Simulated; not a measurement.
# λ, α²F and ρ(T) of ScGa3 (Pm-3m)

Wanted: the electron–phonon coupling λ, α²F(ω) and the phonon-limited resistivity of ScGa3 (Pm-3m), on meshes from cheap to dear.

Method: DFT PBEsol, scalar-relativistic, plane waves, PAW.

**Measured values to reproduce.**

For ScGa3 (Ga-flux-grown single crystal, annealed), “Type-I superconductivity in ScGa3 and LuGa3 single crystals” (2012, arxiv:1205.6836) gives, by specific heat, linear fit of Cp/T vs T^2: Sommerfeld coefficient γ (normal-state electronic specific heat coefficient (H = 240 Oe), per …) 7.03 ± 0.08 mJ/(mol K²).

### 1. Set-up

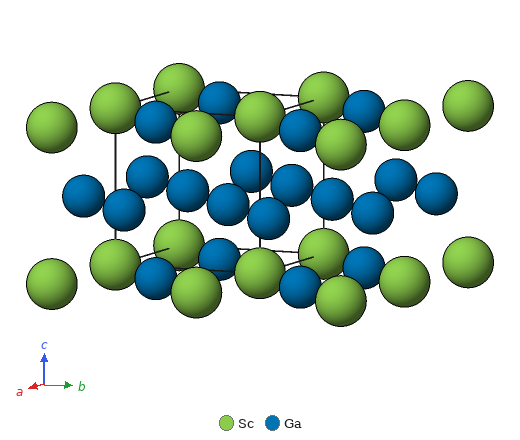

The starting structure, seen slightly off an axis (scandium green, gallium blue). 2×2×1 cells are drawn. Some periodic images of atoms are drawn too.

### 2. Relaxation

The structure is brought to rest under this functional.

Input file input.yaml:

```yaml
crystal:
  lattice:
    - [4.095, 0.0, 0.0]
    - [0.0, 4.095, 0.0]
    - [0.0, 0.0, 4.095]
  atoms:
    - { symbol: Sc, position: [0.0, 0.0, 0.0] }
    - { symbol: Ga, position: [0.0, 0.5, 0.5] }
    - { symbol: Ga, position: [0.5, 0.0, 0.5] }
    - { symbol: Ga, position: [0.5, 0.5, 0.0] }
kpoints:
  mp_grid: { grid: [8, 8, 8] }
hamiltonian:
  xc: pbesol
scf:
  occupations: { method: gaussian, width: 0.1 }
output:
  forces: true
  stress: true
  eigenvalues: true
relax:
  adjacent_minimum: "off"
  f_tol: 0.005
  max_steps: 80
  cell: { stress_tol: 0.05 }
```

On the command line:

```console
dft run input.yaml --threads 16 --pin off --max-ram 122880MiB --backend cuda --events-out ev --progress --plain --runs-dir out
```

Numbers of over 12 decimals in the logs are rounded to 6 here.

The program printed:

```text
Engine: dft, aarch64-unknown-linux-gnu
Pseudopotentials: kind: paw
Pseudopotential: Sc, paw, valence charge 11, recommended cutoff 420 eV (normal), Sc.paw
Pseudopotential: Ga, paw, valence charge 13, recommended cutoff 420 eV (normal), Ga.paw
Functional definition: PBEsol
  exchange = pbesol_x
  correlation = pbesol_c
[...]
Crystal: 4 atoms, lattice volume = 68.669 Å³
Basis set: ecut = 420 eV, 1357 PW (Γ), exchange–correlation on 60×60×60 points (8 copies of the dense FFT grid, shifted against one another)
Bands: 30, of which v1, the nominal top of the filled ones, is band 25 counted from 1 (24 counted from 0)
Symmetry: 48 space group operations
Space group: Pm-3m (ITA 221), of the structure as read, at distance tolerance 4.1e-5 Å
k-points: 35 of 512
Non-local potential: Sc, projectors of the file, l = 0: 3, l = 1: 2, l = 2: 3, l = 3: 1
Non-local potential: Ga, projectors of the file, l = 0: 2, l = 1: 2, l = 2: 3, l = 3: 1
PAW form: soft (Blöchl's): semilocal exchange-correlation on the pseudo side does not see the compensation charge
PAW frozen core: Sc, regenerated for the run's functional, and the local potential with it (the file was generated under x = pbe(κ = 0.804, μ = 0.219515), c = pbe(β = 0.066725))
PAW frozen core: Ga, regenerated for the run's functional, and the local potential with it (the file was generated under x = pbe(κ = 0.804, μ = 0.219515), c = pbe(β = 0.066725))
PAW one-centre angular grid: Sc, 590 points (default); XC on 64 Gauss nodes
PAW one-centre angular grid: Ga, 590 points (default); XC on 64 Gauss nodes
Initial density: superposition of atomic densities (neutral atoms: chi_scale 0, normalization atom), corrected by the library's trained network
Initial wavefunctions: pseudopotential atomic-orbital guess
[...]
Functional: x = pbesol(κ = 0.804, μ = 0.123457), c = pbesol(β = 0.046)
SCF iter   1: F=—  HF=-13343.184802 eV  |F-HF|=—  |Δ(HF+E_count)|=         —  Δρ=3.81e-3  dr2=1.13e-2  ethr=1.77e-3  ⟨swp⟩=5.0  Hψ=4070  notcnv=0
preconditioner: auto → Resta (q_TF=auto, 2.588 Å⁻¹)  ε∞=4.8  [insulator: Δε(μ)=0.129 eV  Ē_g=15.845 eV  σ=0.100 eV  W_gap=0.62  n_scr=18 (ndim 8)  ℏωp=31.0 eV  f_vac=0.000  D(μ)=1.03/eV (n_scr^D=6)  ε∞_Penn≈4.8]
SCF iter   2: F=—  HF=-13343.181794 eV  |F-HF|=—  |Δ(HF+E_count)|=   3.01e-3  Δρ=1.67e-3  dr2=3.44e-3  ethr=2.25e-5  ⟨swp⟩=2.3  Hψ=2036  notcnv=0
[...]
SCF iter   6: F=-13343.180740 eV  HF=-13343.180740 eV  |F-HF|=4.63e-9  |Δ(HF+E_count)|=   4.73e-7  Δρ=1.28e-5  dr2=7.69e-8  ethr=2.00e-10  ⟨swp⟩=2.9  Hψ=4194  notcnv=0
SCF 1 converged in 6 iterations: F = -13343.180740 eV  dr2 = 7.69e-8
  greatest PAW one-centre occupation: 0.998 electrons in one spin orbital (limit 2), on the Sc atom at site 0 (counted from 0), in its partial waves of l = 0
relax step   1: F+E_penalty+E_count = -13343.18073963 eV  Δ(F+E_penalty+E_count) = +0.000e0 eV  max|allowed force component| = 4.110e-24 eV/Å  Δτ_max = 0.0000 Å  P = -2.435 GPa  Ω = 68.669 Å³  (6 SCF iters, dr2 threshold 1.00e-7 eV, accepted)
[...]
Crystal: 4 atoms, lattice volume = 65.450 Å³
Basis set: ecut = 420 eV, 1309 PW (Γ), exchange–correlation on 60×60×60 points (8 copies of the dense FFT grid, shifted against one another)
[...]
iter 1 solved again at ethr=8.32e-5 eV; its pass at ethr=3.10e-3 eV (dr2=4.16e-2 eV) is discarded
SCF iter   1: F=—  HF=-13343.202798 eV  |F-HF|=—  |Δ(HF+E_count)|=         —  Δρ=4.97e-3  dr2=4.17e-2  ethr=8.32e-5  ⟨swp⟩=1.0  Hψ=4986  notcnv=0
preconditioner: auto → Kerker (q_TF=auto, 2.609 Å⁻¹)  [metal: Δε(μ)=0.046 eV  Ē_g=15.927 eV  σ=0.100 eV  W_gap=0.25  n_scr=18 (ndim 8)  ℏωp=31.8 eV  f_vac=0.000  D(μ)=1.71/eV (n_scr^D=6)]
SCF iter   2: F=—  HF=-13343.195502 eV  |F-HF|=—  |Δ(HF+E_count)|=   7.30e-3  Δρ=1.86e-3  dr2=5.62e-3  ethr=8.32e-5  ⟨swp⟩=2.0  Hψ=1318  notcnv=0
[...]
SCF iter   7: F=-13343.193576 eV  HF=-13343.193576 eV  |F-HF|=2.62e-8  |Δ(HF+E_count)|=   1.35e-7  Δρ=1.24e-5  dr2=8.67e-8  ethr=8.00e-10  ⟨swp⟩=5.0  Hψ=5461  notcnv=0
SCF 2 converged in 7 iterations: F = -13343.193576 eV  dr2 = 8.67e-8
relax step   2: F+E_penalty+E_count = -13343.19357629 eV  Δ(F+E_penalty+E_count) = -1.284e-2 eV  max|allowed force component| = 3.447e-25 eV/Å  Δτ_max = 0.0000 Å  P = +1.386 GPa  Ω = 65.450 Å³  energy of the carried Pulay correction = +8.815e-4 eV  (7 SCF iters, dr2 threshold 4.00e-7 eV, accepted)
[...]
Crystal: 4 atoms, lattice volume = 66.582 Å³
[...]
iter 1 solved again at ethr=1.12e-5 eV; its pass at ethr=3.10e-3 eV (dr2=5.60e-3 eV) is discarded
[...]
SCF iter   6: F=-13343.197896 eV  HF=-13343.197896 eV  |F-HF|=6.31e-8  |Δ(HF+E_count)|=   3.65e-7  Δρ=1.18e-5  dr2=1.16e-7  ethr=8.00e-10  ⟨swp⟩=5.0  Hψ=5439  notcnv=0
SCF 3 converged in 6 iterations: F = -13343.197896 eV  dr2 = 1.16e-7
relax step   3: F+E_penalty+E_count = -13343.19789605 eV  Δ(F+E_penalty+E_count) = -4.320e-3 eV  max|allowed force component| = 3.834e-25 eV/Å  Δτ_max = 0.0000 Å  P = -0.055 GPa  Ω = 66.582 Å³  energy of the carried Pulay correction = +5.668e-4 eV  (6 SCF iters, dr2 threshold 4.00e-7 eV, accepted)
[...]
relax step   4: F+E_penalty+E_count = -13343.19791577 eV  Δ(F+E_penalty+E_count) = -1.972e-5 eV  max|allowed force component| = 3.972e-27 eV/Å  Δτ_max = 0.0000 Å  P = -0.001 GPa  Ω = 66.538 Å³  energy of the carried Pulay correction = +5.788e-4 eV  (5 SCF iters, dr2 threshold 7.45e-9 eV, accepted)
[...]
iter 1 solved again at ethr=3.17e-9 eV; its pass at ethr=3.10e-3 eV (dr2=1.58e-6 eV) is discarded
SCF iter   1: F=—  HF=-13343.197338 eV  |F-HF|=—  |Δ(HF+E_count)|=         —  Δρ=3.82e-5  dr2=2.73e-7  ethr=3.17e-9  ⟨swp⟩=3.0  Hψ=6798  notcnv=0
[...]
SCF iter   2: F=—  HF=-13343.197340 eV  |F-HF|=—  |Δ(HF+E_count)|=   2.84e-6  Δρ=3.77e-5  dr2=4.26e-7  ethr=5.47e-10  ⟨swp⟩=2.0  Hψ=1637  notcnv=0
SCF iter   3: F=—  HF=-13343.197340 eV  |F-HF|=—  |Δ(HF+E_count)|=   1.31e-8  Δρ=1.19e-5  dr2=4.45e-8  ethr=5.47e-10  ⟨swp⟩=2.0  Hψ=1738  notcnv=0
SCF iter   4: F=—  HF=-13343.197340 eV  |F-HF|=—  |Δ(HF+E_count)|=   4.84e-8  Δρ=2.08e-6  dr2=3.19e-9  ethr=8.91e-11  ⟨swp⟩=2.0  Hψ=1783  notcnv=0
SCF iter   5: F=—  HF=-13343.197340 eV  |F-HF|=—  |Δ(HF+E_count)|=   2.82e-9  Δρ=9.44e-7  dr2=4.92e-10  ethr=6.38e-12  ⟨swp⟩=2.0  Hψ=1790  notcnv=0
SCF iter   6: F=-13343.197340 eV  HF=-13343.197340 eV  |F-HF|=5.46e-12  |Δ(HF+E_count)|=  5.00e-10  Δρ=1.85e-7  dr2=2.10e-11  ethr=1.00e-12  ⟨swp⟩=2.4  Hψ=3943  notcnv=0
SCF 5 converged in 6 iterations: F = -13343.197340 eV  dr2 = 2.10e-11
relax step   5: F+E_penalty+E_count = -13343.19734037 eV  Δ(F+E_penalty+E_count) = +5.754e-4 eV  max|allowed force component| = 1.825e-28 eV/Å  Δτ_max = 0.0000 Å  P = -0.001 GPa  Ω = 66.538 Å³  stress off target by 7.74e-4 GPa  SCF on the basis re-selected at this cell (its energy is not comparable with the rows above)  (6 SCF iters)
basis re-selected at this cell: Δ(F+E_penalty+E_count) = +5.754e-4 eV, ΔP = +0.001 GPa vs the last step (what re-selecting the basis moved, of the pressure what is left beyond the Pulay correction that the steps carried, after the strain that the cell walked since its last selection, with what the two solves' SCF thresholds leave and, on support functions, any second-order correction that the steps lacked; it is no m [...]
SCF converged after 6 iterations
Free energy (F): -13343.197340 eV
Harris-Foulkes:  -13343.197340 eV  (|F-HF|=5.46e-12)
Internal energy: -13343.190850 eV  (E = F + TS)
E sigma→0 (E₀):  -13343.194095 eV
Entropy (-TS):   -0.006490 eV (-1.623 meV/atom)
Fermi energy:    12.246381 eV
--- Per-component energies (eV) ---
  E_band       = -151.637758
  E_kinetic    = 613.730044
  E_local      = -5775.169652  (includes V_loc(G=0)·N_el)
  E_nonlocal   = 1355.859960
  E_hartree    = 2650.556678
  E_xc         = -313.700937
  E_vxc        = -308.918280  (∫ρ·V_xc dr)
  E_paw        = -6773.766774  (= ΣΔE_a)
  E_vpaw       = -1338.253184  (= ΣTr[D̂ρ^β])
  E_aug_tail   = -0.000323  (compensation charges beyond the density's cutoff)
  E_ewald      = -5103.417805
  E_core_change = 2.717959  (= ΣΔE_core)
  E_smearing   = -0.006490  (= −TS)
  E_closure    = -0.000000  (closes the sum)
  Σ components = -13343.197340   (vs F -13343.197340, Δ=0.00e0)
--- Forces (eV/Å), atoms counted from 1 ---
  atom   1  Sc    -0.00000000    -0.00000000     0.00000000
  atom   2  Ga    -0.00000000    -0.00000000    -0.00000000
  atom   3  Ga    -0.00000000    -0.00000000     0.00000000
  atom   4  Ga     0.00000000     0.00000000     0.00000000
  max |Σ_I F_I| component: 8.41e-29 eV/Å
--- Stress (GPa, compression-positive) ---
       -0.000774      -0.000000      -0.000000
       -0.000000      -0.000774       0.000000
       -0.000000       0.000000      -0.000774
  P = ⅓ Tr σ = -0.0008 GPa (-0.008 kbar)
--- Band table (eV; the first three rows and the last of 35) ---
  k-point 0: bands = [... 21 lower, 9.0295, 10.1834, 10.1834, 10.1834, 13.9792, 13.9792, 13.9792, 15.2892, ... 1 higher]
  k-point 1: bands = [... 21 lower, 9.1514, 10.2313, 10.2313, 11.0808, 13.8545, 13.8545, 13.9945, 14.9023, ... 1 higher]
  k-point 2: bands = [... 21 lower, 9.5195, 10.3408, 10.3408, 12.1464, 13.4623, 13.6747, 13.6747, 14.0324, ... 1 higher]
  k-point 34: bands = [... 21 lower, 6.4966, 7.5223, 9.0681, 9.0681, 9.0681, 14.6344, 14.8085, 14.8085, ... 1 higher]
--- Relaxed structure (4 steps of the walk, 4 accepted, 1 SCFs on fresh bases) ---
  F+E_penalty+E_count = -13343.19734037 eV   max|allowed force component| = 1.825e-28 eV/Å   (the final SCF, on the basis selected at the relaxed cell)
  cell:  # Å, volume = 66.5385 Å³
    - [4.052201, 0, 0]
    - [0, 4.052201, 0.0]
    - [0, 0.0, 4.052201]
  atoms:
    - { symbol: Sc, position: [0, 0, 0] }
    - { symbol: Ga, position: [0, 0.5, 0.5] }
    - { symbol: Ga, position: [0.5, 0, 0.5] }
    - { symbol: Ga, position: [0.5, 0.5, 0] }
```

Wall time 2.9 s (1 × NVIDIA GB200 with 16 threads of Arm Neoverse V2, shared host); peak memory 1 GiB; 6.6 s of CPU time.

Relaxation path:

```csv
step,energy less that of the first step (eV),largest force component (eV/Å),pressure (GPa),volume (Å³)
1,0.0000,0.0000,-2.44,68.67
2,-0.0128,0.0000,1.39,65.45
3,-0.0172,0.0000,-0.05,66.58
4,-0.0172,0.0000,0.00,66.54
5*,-0.0166,0.0000,0.00,66.54
```

Relaxation steps marked * repeat the geometry before them on a plane-wave basis chosen anew for their cell, so energy and pressure can jump there.

Forces are held to the 48 operations that the run works with; a distortion that breaks them can't arise in this run.

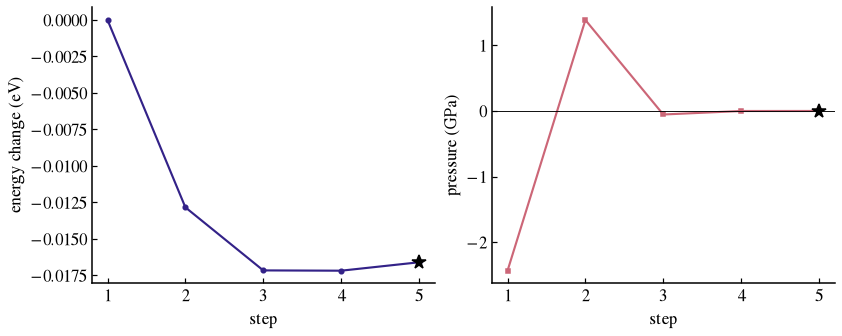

Energy and pressure along the relaxation. Stars mark steps on a basis chosen anew.

```csv
"conventional cell, symmetrised",before,after,change
a (Å),4.095,4.052,-1.0 %
b (Å),4.095,4.052,-1.0 %
c (Å),4.095,4.052,-1.0 %
volume (Å³/atom),17.17,16.63,-3.1 %
```

The relaxed structure:

```xyz
4
Lattice="4.0522 0.0000 0.0000 0.0000 4.0522 0.0000 0.0000 0.0000 4.0522" Properties=species:S:1:pos:R:3 pbc="T T T"
Sc    0.0000    0.0000    0.0000
Ga    0.0000    2.0261    2.0261
Ga    2.0261    0.0000    2.0261
Ga    2.0261    2.0261    0.0000
```

This step gave:

* pressure: -7.74e-4 GPa
* volume per atom: 16.63 Å³/atom
* metallic on mesh: yes
* gap on the k-mesh: 0 eV

The largest force is now zero by symmetry and the largest stress component 7.7e-4 GPa, small enough for phonons.

(Part 1 of 3 ends here.)

[Logs are printed without paths, hosts, clocks, repeated set-up lines and the standing remarks that a program may print on its own settings, such as how far it seeks lower states.]

[Hosts, paths, dates, database ids (printed as entryN), source tags and the programs' standing remarks are cut or masked in the printed files.]
